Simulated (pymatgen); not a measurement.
# CsAgF₃: X-ray powder diffraction

CsAgF₃ in the tetragonal space group I4/mcm, with a = 6.489 Å and c = 8.520 Å. What is shown is a simulation from the crystal structure: Cu Kα radiation (1.5418 Å), from 10° to 75°, kinematic theory, the atoms at rest. Lines under 2 % of the strongest are left out. Each line is drawn as a peak 0.26° wide.

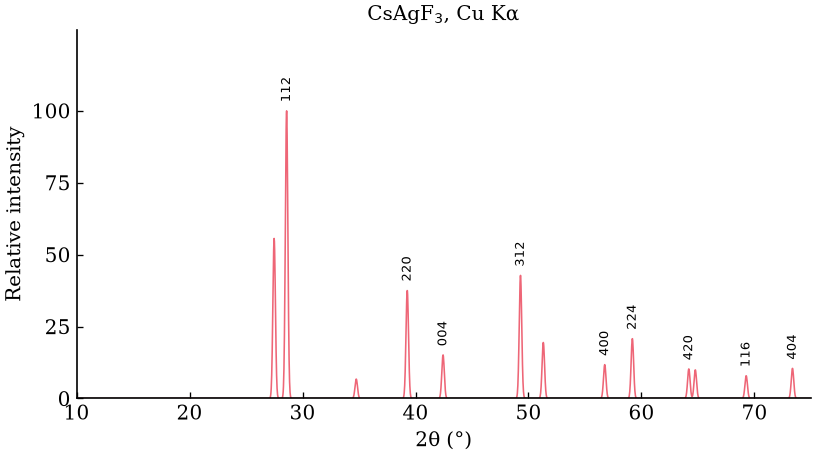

The strongest line is (112) at 2θ = 28.59°, which by Bragg's law belongs to a spacing of 3.122 Å. The next strongest, (200) at 27.49°, reaches 56 % of it. No line with an odd h + k + l appears, since the cell is body-centred. The first line, (200) at 27.49°, comes from the widest-spaced planes that reflect noticeably, 3.244 Å apart.

The nine strongest lines:

| 2θ (°) | d (Å) | hkl | planes | relative intensity |
| --- | --- | --- | --- | --- |
| 27.49 | 3.244 | 200 | 4 | 56 |
| 28.59 | 3.122 | 112 | 8 | 100 |
| 39.27 | 2.294 | 220 | 4 | 38 |
| 42.44 | 2.130 | 004 | 2 | 15 |
| 49.29 | 1.849 | 312 | 16 | 43 |
| 51.31 | 1.781 | 204 | 8 | 19 |
| 56.75 | 1.622 | 400 | 4 | 12 |
| 59.19 | 1.561 | 224 | 8 | 21 |
| 73.36 | 1.291 | 404 | 8 | 10 |

The run (pymatgen, X-ray powder pattern, CsAgF3) took 1.5 s on 1 thread of Arm Neoverse V1, shared host.
